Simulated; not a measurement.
**Run report: CH4AlNO2, molecular dynamics (part 1 of 2)**

CH4AlNO2, computed with RKS PBE/def2-SVP.

The geometry comes from this level: PBE0-D4/def2-TZVP. Figures and captions count atoms from 1; the log counts them from 0 in places.

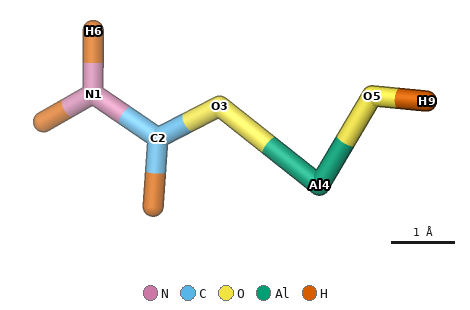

The input geometry (stick view, seen at a tilt; atoms are numbered from 1 in the order of the input). Sticks mark near contacts.

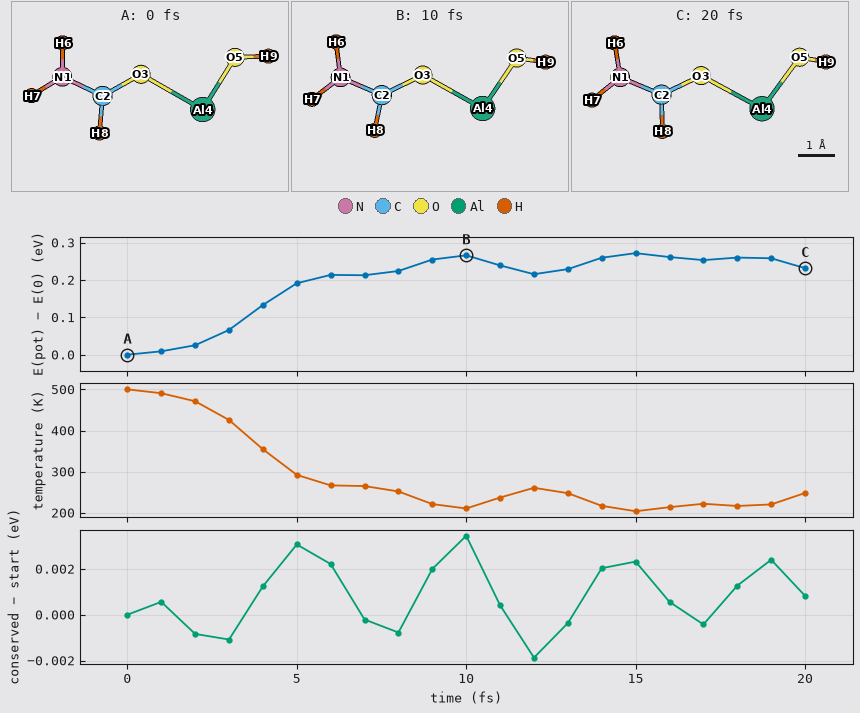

Frames of the molecular dynamics (ball-and-stick, seen at a tilt) above the curves, on which the letters mark them. The trajectory kept here has 21 frames over 20 fs. The temperature starts at 500 K, ranges from 204 to 500 K and averages 227 K over the second half. The potential energy ends 0.232 eV above its first value. The conserved quantity stays within 0.0053 eV. After an unweighted best fit of the last frame on the first, the root-mean-square displacement is 0.16 Å, and H9 has moved furthest (0.27 Å).

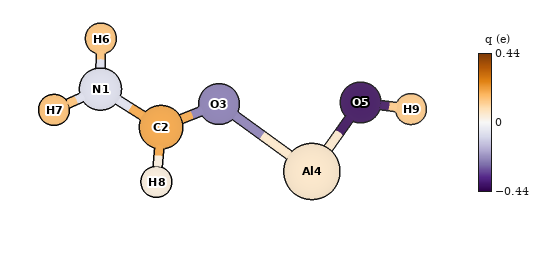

Mulliken charges, as the colour of each atom (ball-and-stick view, seen at a tilt; atoms are numbered from 1 in the order of the input). By element: N −0.07, C +0.20, O −0.42 to −0.24, Al +0.06 and H +0.03 to +0.15 e.

The input that produced these results follows, with the program's output.

### The input
```yaml
crystal:
  periodic: [false, false, false]
  atoms:
    - {symbol: N, position_ang: [-0.252673, 0.506423, 1.991797]}
    - {symbol: C, position_ang: [-0.427181, -0.125749, 0.837629]}
    - {symbol: O, position_ang: [0.222219, 0.125939, -0.172697]}
    - {symbol: Al, position_ang: [-0.170643, -0.968340, -1.956894]}
    - {symbol: O, position_ang: [1.043922, -0.015875, -2.745711]}
    - {symbol: H, position_ang: [0.442451, 1.232401, 2.061583]}
    - {symbol: H, position_ang: [-0.804224, 0.273249, 2.798259]}
    - {symbol: H, position_ang: [-1.203770, -0.904451, 0.839208]}
    - {symbol: H, position_ang: [1.238299, -0.169696, -3.670273]}
basis:
  gaussian: {orbitals: def2-SVP}
hamiltonian: {xc: {name: PBE}}
md: {timestep: 1 fs, n_steps: 20, ensemble: nvt_nose_hoover, temperature: 500, initial_velocities: maxwell_boltzmann, seed: 325}
```

Launch command:
```bash
dft run in.yaml --threads 2 --pin off --events-out ev --progress --plain --max-ram 4352MiB
```

### Log
```
Functional definition: PBE
  name "PBE"
  cite "Perdew, Burke & Ernzerhof, Phys. Rev. Lett. 77, 3865 (1996) doi:10.1103/PhysRevLett.77.3865"
  parent pbe
  parameter kappa = 0.804
  parameter beta = 0.06672455060314922
  exchange = pbe_x(kappa = kappa, mu = beta*pi^2/3)
  correlation = pbe_c(beta = beta)
1041 factors; their error is unknown
mean field evaluation 1: about -13253.5523 eV, gradient 8.2e1 eV
mean field evaluation 2: about -13120.4726 eV, gradient 2.1e2 eV
mean field evaluation 4: about -13265.6391 eV, gradient 1.8e1 eV
mean field evaluation 8: about -13266.2980 eV, gradient 4.4e-1 eV
mean field evaluation 16: about -13266.2396 eV, gradient 2.3e-3 eV
mean field -13266.23962922 eV, -487.5253141935 hartree, gradient 2.3e-5 eV, S^2 0.000000; 0 other end points of the search recorded, 0 dependent functions left out
the calculation of the forces begins
reference -13266.23967105 eV, -487.5253157309 hartree; 23, 23 occupied and 71, 71 virtual orbitals, 1041 factors
md step     0: t =     0.00 fs  T =   500.0 K  F+E_penalty+E_count = -13266.23962922 eV  E_kin = 0.452410 eV  conserved = -13265.78721922 eV  (30 SCF iters)
these checks for a lower state are left out or cut short: starts, cluster_reference, orbital_swaps, neighbouring_geometries, increment
1041 factors; their error is unknown
mean field -13266.23064735 eV, -487.5249841162 hartree, gradient 1.5e-5 eV, S^2 0.000000; 0 other end points of the search recorded, 0 dependent functions left out
[... from here on the field's lines of each further geometry are left out, up to the last ...]
md step     1: t =     1.00 fs  T =   490.7 K  F+E_penalty+E_count = -13266.23064735 eV  E_kin = 0.443989 eV  conserved = -13265.78665875 eV  (31 SCF iters)
md step     2: t =     2.00 fs  T =   471.2 K  F+E_penalty+E_count = -13266.21437199 eV  E_kin = 0.426316 eV  conserved = -13265.78805825 eV  (31 SCF iters)
md step     3: t =     3.00 fs  T =   425.6 K  F+E_penalty+E_count = -13266.17341293 eV  E_kin = 0.385119 eV  conserved = -13265.78830316 eV  (31 SCF iters)
md step     4: t =     4.00 fs  T =   354.4 K  F+E_penalty+E_count = -13266.10663765 eV  E_kin = 0.320685 eV  conserved = -13265.78597866 eV  (32 SCF iters)
md step     5: t =     5.00 fs  T =   292.1 K  F+E_penalty+E_count = -13266.04840641 eV  E_kin = 0.264310 eV  conserved = -13265.78415343 eV  (33 SCF iters)
md step     6: t =     6.00 fs  T =   266.6 K  F+E_penalty+E_count = -13266.02609005 eV  E_kin = 0.241187 eV  conserved = -13265.78500713 eV  (32 SCF iters)
md step     7: t =     7.00 fs  T =   264.9 K  F+E_penalty+E_count = -13266.02697373 eV  E_kin = 0.239716 eV  conserved = -13265.78742867 eV  (33 SCF iters)
md step     8: t =     8.00 fs  T =   251.9 K  F+E_penalty+E_count = -13266.01562249 eV  E_kin = 0.227885 eV  conserved = -13265.78799573 eV  (33 SCF iters)
md step     9: t =     9.00 fs  T =   221.1 K  F+E_penalty+E_count = -13265.98494853 eV  E_kin = 0.200086 eV  conserved = -13265.78522240 eV  (33 SCF iters)
md step    10: t =    10.00 fs  T =   210.4 K  F+E_penalty+E_count = -13265.97368353 eV  E_kin = 0.190385 eV  conserved = -13265.78377274 eV  (33 SCF iters)
md step    11: t =    11.00 fs  T =   237.1 K  F+E_penalty+E_count = -13266.00068116 eV  E_kin = 0.214491 eV  conserved = -13265.78680671 eV  (33 SCF iters)
md step    12: t =    12.00 fs  T =   260.7 K  F+E_penalty+E_count = -13266.02417770 eV  E_kin = 0.235883 eV  conserved = -13265.78909335 eV  (34 SCF iters)
md step    13: t =    13.00 fs  T =   247.6 K  F+E_penalty+E_count = -13266.01063122 eV  E_kin = 0.224053 eV  conserved = -13265.78758517 eV  (33 SCF iters)
md step    14: t =    14.00 fs  T =   216.8 K  F+E_penalty+E_count = -13265.98015593 eV  E_kin = 0.196186 eV  conserved = -13265.78518871 eV  (33 SCF iters)
md step    15: t =    15.00 fs  T =   203.7 K  F+E_penalty+E_count = -13265.96782100 eV  E_kin = 0.184353 eV  conserved = -13265.78489985 eV  (33 SCF iters)
md step    16: t =    16.00 fs  T =   213.6 K  F+E_penalty+E_count = -13265.97827121 eV  E_kin = 0.193278 eV  conserved = -13265.78665952 eV  (33 SCF iters)
md step    17: t =    17.00 fs  T =   221.9 K  F+E_penalty+E_count = -13265.98648478 eV  E_kin = 0.200774 eV  conserved = -13265.78764480 eV  (32 SCF iters)
md step    18: t =    18.00 fs  T =   216.6 K  F+E_penalty+E_count = -13265.97966887 eV  E_kin = 0.195944 eV  conserved = -13265.78595146 eV  (31 SCF iters)
md step    19: t =    19.00 fs  T =   220.3 K  F+E_penalty+E_count = -13265.98157552 eV  E_kin = 0.199296 eV  conserved = -13265.78481996 eV  (32 SCF iters)
the calculation of the forces begins
reference -13266.00800921 eV, -487.5168023155 hartree; 23, 23 occupied and 71, 71 virtual orbitals, 1041 factors
1041 factors; their error is unknown
mean field evaluation 192: about -13266.0635 eV, gradient 4.7e-1 eV
mean field -13266.00796726 eV, -487.5168007736 hartree, gradient 2.3e-5 eV, S^2 0.000000; 1 other end points of the search recorded, 0 dependent functions left out
the calculation of the forces begins
reference -13266.00800921 eV, -487.5168023155 hartree; 23, 23 occupied and 71, 71 virtual orbitals, 1041 factors
md step    20: t =    20.00 fs  T =   248.1 K  F+E_penalty+E_count = -13266.00796726 eV  E_kin = 0.224474 eV  conserved = -13265.78639498 eV  (31 SCF iters)
Total energy: -13266.00800921 eV, -487.5168023155 hartree
Atom 0 at    -0.255679     0.492634     2.066176 Å, force    -0.670163    -0.737467    -1.332668 eV/Å
Atom 1 at    -0.459469    -0.073147     0.842309 Å, force     0.180688    -0.374114     1.317535 eV/Å
Atom 2 at     0.197640     0.093611    -0.174881 Å, force     1.439945     1.401971    -0.888764 eV/Å
Atom 3 at    -0.143550    -0.948942    -1.926375 Å, force     0.144339    -0.016462    -0.407491 eV/Å
Atom 4 at     1.085101    -0.042925    -2.862956 Å, force    -0.400236    -0.094386     1.067999 eV/Å
Atom 5 at     0.328277     1.298588     2.245919 Å, force     0.496895     0.265261    -0.164187 eV/Å
Atom 6 at    -0.821878     0.137230     2.822965 Å, force    -0.339640     0.008466     0.447947 eV/Å
Atom 7 at    -1.217037    -0.859902     0.729663 Å, force    -0.911793    -0.392298     0.820895 eV/Å
Atom 8 at     0.821200    -0.156374    -3.780421 Å, force     0.059965    -0.060971    -0.861267 eV/Å
Dipole moment:    -0.267212     0.454218     1.390686 e Å
```

### Trajectory as extended XYZ (Å, eV, eV/Å), 21 frames, from step=0 to step=20
```
9
Properties=species:S:1:pos:R:3:forces:R:3 step=0 time_fs=0.0 energy=-13266.23963 temperature=500.0
N    -0.2527    0.5064    1.9918   -0.0423   0.0104   0.1359
C    -0.4272   -0.1257    0.8376   -0.2143  -0.0875   0.3211
O     0.2222    0.1259   -0.1727    0.6248   0.2164  -1.0379
Al   -0.1706   -0.9683   -1.9569   -0.3483  -0.2969   0.1666
O     1.0439   -0.0159   -2.7457    0.2123   0.3929   0.4547
H     0.4425    1.2324    2.0616    0.4853   0.5134   0.0647
H    -0.8042    0.2732    2.7983   -0.3861  -0.1480   0.6066
H    -1.2038   -0.9045    0.8392   -0.4938  -0.4847   0.0274
H     1.2383   -0.1697   -3.6703    0.1623  -0.1160  -0.7391
9
Properties=species:S:1:pos:R:3:forces:R:3 step=1 time_fs=1.0 energy=-13266.23065 temperature=490.7
N    -0.2546    0.5025    1.9974    0.1848   0.2715   0.1025
C    -0.4262   -0.1203    0.8357   -0.6631  -0.3907   0.6089
O     0.2224    0.1226   -0.1773    0.5201   0.2058  -0.8673
Al   -0.1665   -0.9650   -1.9565   -0.4946  -0.4186   0.2280
O     1.0431   -0.0202   -2.7484    0.2396   0.5613   0.8876
H     0.4169    1.2558    2.0664    0.4099   0.3643   0.0735
H    -0.7939    0.2573    2.8120   -0.3613  -0.1431   0.4508
H    -1.2337   -0.8870    0.8741   -0.0929  -0.2649  -0.2189
H     1.1979   -0.1734   -3.6712    0.2574  -0.1856  -1.2650
9
Properties=species:S:1:pos:R:3:forces:R:3 step=2 time_fs=2.0 energy=-13266.21437 temperature=471.2
N    -0.2565    0.4988    2.0031    0.4119   0.6509   0.2966
C    -0.4257   -0.1151    0.8342   -1.0834  -0.6884   0.8222
O     0.2230    0.1194   -0.1825    0.3660   0.1859  -0.6115
Al   -0.1626   -0.9618   -1.9561   -0.6425  -0.5448   0.2850
O     1.0424   -0.0243   -2.7506    0.4242   0.6099   0.5146
H     0.3952    1.2826    2.0720    0.1710   0.0014   0.0661
H    -0.7870    0.2400    2.8301   -0.1904  -0.0578   0.0795
H    -1.2645   -0.8721    0.9069    0.3453  -0.0259  -0.4691
H     1.1599   -0.1790   -3.6843    0.1980  -0.1312  -0.9835
9
Properties=species:S:1:pos:R:3:forces:R:3 step=3 time_fs=3.0 energy=-13266.17341 temperature=425.6
N    -0.2580    0.4955    2.0090    0.5829   1.0140   0.5346
C    -0.4260   -0.1104    0.8334   -1.3484  -0.8761   0.9343
O     0.2237    0.1164   -0.1881    0.1688   0.1613  -0.2741
Al   -0.1589   -0.9588   -1.9555   -0.7842  -0.6675   0.3349
O     1.0420   -0.0279   -2.7525    0.6397   0.5688  -0.4331
H     0.3752    1.3095    2.0782   -0.0724  -0.4085   0.0556
H    -0.7820    0.2221    2.8490    0.0125   0.0635  -0.3380
H    -1.2920   -0.8574    0.9353    0.6981   0.1342  -0.6938
H     1.1239   -0.1857   -3.7068    0.1030   0.0102  -0.1203
9
Properties=species:S:1:pos:R:3:forces:R:3 step=4 time_fs=4.0 energy=-13266.10664 temperature=354.4
N    -0.2592    0.4929    2.0152    0.6751   1.2468   0.6420
C    -0.4275   -0.1065    0.8333   -1.3996  -0.9134   0.9329
O     0.2245    0.1134   -0.1938   -0.0590   0.1362   0.1283
Al   -0.1555   -0.9560   -1.9548   -0.9077  -0.7744   0.3773
O     1.0420   -0.0313   -2.7547    0.7760   0.5157  -1.3777
H     0.3544    1.3325    2.0849   -0.2038  -0.7055   0.0525
H    -0.7768    0.2049    2.8646    0.1482   0.1679  -0.6393
H    -1.3129   -0.8415    0.9570    0.9001   0.1766  -0.8667
H     1.0888   -0.1924   -3.7304    0.0707   0.1500   0.7506
9
Properties=species:S:1:pos:R:3:forces:R:3 step=5 time_fs=5.0 energy=-13266.04841 temperature=292.1
N    -0.2598    0.4912    2.0219    0.6903   1.2903   0.5254
C    -0.4301   -0.1033    0.8340   -1.2285  -0.7998   0.8233
O     0.2254    0.1105   -0.1994   -0.2994   0.1150   0.5682
Al   -0.1524   -0.9535   -1.9540   -1.0018  -0.8545   0.4130
O     1.0424   -0.0343   -2.7577    0.8136   0.4970  -1.9332
H     0.3318    1.3487    2.0922   -0.1789  -0.7962   0.0620
H    -0.7702    0.1892    2.8741    0.1681   0.2184  -0.7337
H    -1.3251   -0.8238    0.9704    0.9273   0.0980  -0.9703
H     1.0544   -0.1977   -3.7468    0.1093   0.2319   1.2454
```

Run time: the run behind this (9 atoms in its input) took 33 s on 2 threads of Arm Neoverse V1. The host was shared, and the program was a development build.
